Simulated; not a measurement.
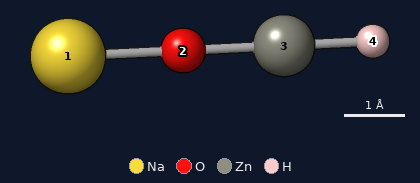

**Figure 1.** The structure (ball-and-stick view, seen at a tilt; atoms are numbered from 1 in the order of the input). Sticks mark near contacts. Bond lengths as drawn: H–Zn 1.53 Å, Na–O 1.97 Å and O–Zn 1.73 Å.

Run report: NaZnHO, single-point calculation

NaZnHO, computed with RKS PBE-D4/def2-TZVPP.

The geometry comes from this level: PBE0-D4/def2-TZVP.

Input file:
```yaml
crystal:
  periodic: [false, false, false]
  atoms:
    - {symbol: Na, position_ang: [-0.319842, -3.085522, -0.306320]}
    - {symbol: O, position_ang: [0.409026, -1.367502, -0.950682]}
    - {symbol: Zn, position_ang: [1.047246, 0.137666, -1.514694]}
    - {symbol: H, position_ang: [1.610632, 1.466551, -2.012520]}
basis:
  gaussian: {orbitals: def2-TZVPP}
hamiltonian: {xc: pbe, dispersion: d4}
```

Run on 2 threads of Arm Neoverse V2, 23 GiB of memory available, shared host.

Run as:
```bash
dft run in.yaml --threads 2 --pin off --events-out ev --progress --plain --max-ram 4352MiB
```

What the program printed:
```
Functional definition: PBE
  name "PBE"
  cite "Perdew, Burke & Ernzerhof, Phys. Rev. Lett. 77, 3865 (1996) doi:10.1103/PhysRevLett.77.3865"
  parent pbe
  parameter kappa = 0.804
  parameter beta = 0.06672455060314922
  exchange = pbe_x(kappa = kappa, mu = beta*pi^2/3)
  correlation = pbe_c(beta = beta)
986 factors; their error is unknown
mean field evaluation 1: about -54871.8119 eV, gradient 1.0e2 eV
mean field evaluation 2: about -54656.6328 eV, gradient 2.4e2 eV
mean field evaluation 4: about -54886.2425 eV, gradient 5.0e1 eV
mean field evaluation 8: about -54888.2840 eV, gradient 2.3e-1 eV
mean field evaluation 16: about -54888.2672 eV, gradient 2.6e-5 eV
mean field -54888.26719044 eV, -2017.1066146449 hartree, gradient 2.6e-5 eV, S^2 0.000000; 0 other end points of the search recorded, 0 dependent functions left out
reference -54888.26724996 eV, -2017.1066168324 hartree; 25, 25 occupied and 116, 116 virtual orbitals, 986 factors
Total energy: -54888.32688588 eV, -2017.1088084120 hartree
```

Summary:

```json
{"quantity": "outcome", "value": "converged"}
{"quantity": "total energy", "value": "−54888.3269 eV"}
{"quantity": "mean-field energy", "value": "−54888.2672 eV"}
{"quantity": "dispersion energy", "value": "−0.0596 eV"}
{"quantity": "SCF solution under orbital rotations", "value": "stable"}
{"quantity": "wall time", "value": "1.4 s (CPU time 2.5 s)"}
{"quantity": "peak memory", "value": "0.17 GiB"}
```
